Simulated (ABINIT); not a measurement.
System: SrHfN2.

```xyz
12
Lattice="3.3567 0.0000 0.0000 -1.6784 2.9070 0.0000 0.0000 0.0000 17.7661" Properties=species:S:1:pos:R:3 pbc="T T T"
Hf    0.0000    1.9380    2.9611
Hf    0.0000    0.0000    8.8830
Hf    1.6784    0.9690   14.8050
Sr    0.0000    0.0000    0.0000
Sr    1.6784    0.9690    5.9220
Sr    0.0000    1.9380   11.8441
N     1.6784    0.9690    1.7890
N     0.0000    1.9380    7.7110
N     0.0000    0.0000   13.6332
N     0.0000    0.0000    4.1329
N     1.6784    0.9690   10.0551
N     0.0000    1.9380   15.9770
```

Space group R-3m; a structure from a database of computed crystals, not necessarily the ambient phase.

The calculation used ABINIT Kohn-Sham DFT of a periodic cell, PBE, JTH PAW PBE v2.0 (ABINIT).

**Predict the valence pseudo-density between the atoms.**

Hf–N (2.26 Å): the density is about 0.55 e/Å³ at the midpoint.
Sr–N (2.64 Å): ρ is about 0.23 e/Å³ halfway.

**Metal or insulator at this level of theory?**

It is gapped, with a Kohn–Sham gap of 0.41 eV on the k-point mesh (the band edges may lie off the mesh, which would make the gap smaller).

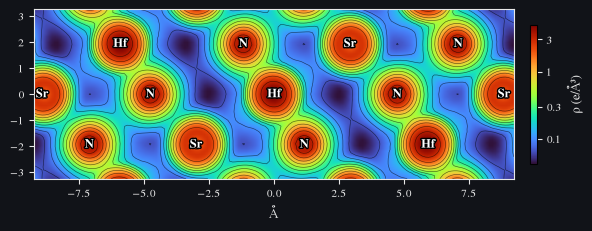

Computed valence pseudo-density on the (110) plane of the conventional cell. 

The PBE single point behind this (4 atoms in its input) took 12 min of wall time on one thread of Intel Xeon at 2.7 GHz. Launch command: `abinit run.abi > log 2>&1`. The host was shared with other jobs, which can slow a run.
